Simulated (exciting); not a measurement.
# The B K edge of BN, electron and core hole interacting

BN, monoclinic, space group Cm (No. 8), with a = 13.109 Å, b = 2.512 Å, c = 4.399 Å and β = 90.5°. The absorbing B atom has four N at 1.53 to 1.57 Å as nearest neighbours. The B K edge comes from the Bethe–Salpeter equation on LDA bands in exciting, an all-electron program, with 26 empty bands on 4 × 4 × 3 k-points and a Lorentzian half width of 0.45 eV. The legend names which part of the interaction between the excited electron and the core hole is kept.

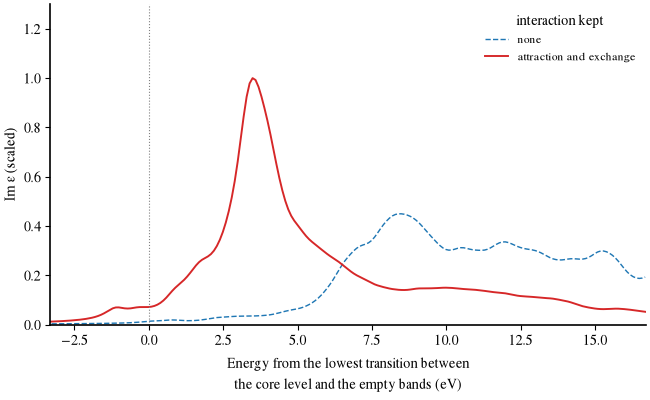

In the range drawn the curve without any interaction is highest at 8.4 eV, the one with the full interaction at 3.5 eV. Of the absorption drawn, the part below 3 eV rises from 2 to 21 %: the attraction between the electron and the hole moves weight down. The small maximum at −1.1 eV lies under the onset: there the electron is bound to the core hole. On 48 k-points such energies aren't converged. With 48 k-points the small features at higher energy aren't all real. The crystal has four inequivalent B sites; this is one of them. This is not the usual form of BN, which has the space group P6₃/mmc.

Unless a measurement is named, the values are calculated.

What the underlying runs cost (exciting, LDA, LAPW, BN, 8 atoms, k-mesh 4×4×3), on shared hosts:

| run | empty bands | hardware | wall time |
| --- | --- | --- | --- |
| SCF | – | 4 MPI ranks of Intel Xeon at 2.70GHz | 4.6 min |
| core-level BSE, from stored matrix elements | 26 | 4 MPI ranks of Intel Xeon at 2.70GHz | 17 min |
| independent-particle core spectrum, from stored matrix elements | 26 | 4 threads of Intel Xeon at 2.70GHz | 3 s |

Each time is that of one step. Some steps read the files of earlier runs, which need not all be listed here.
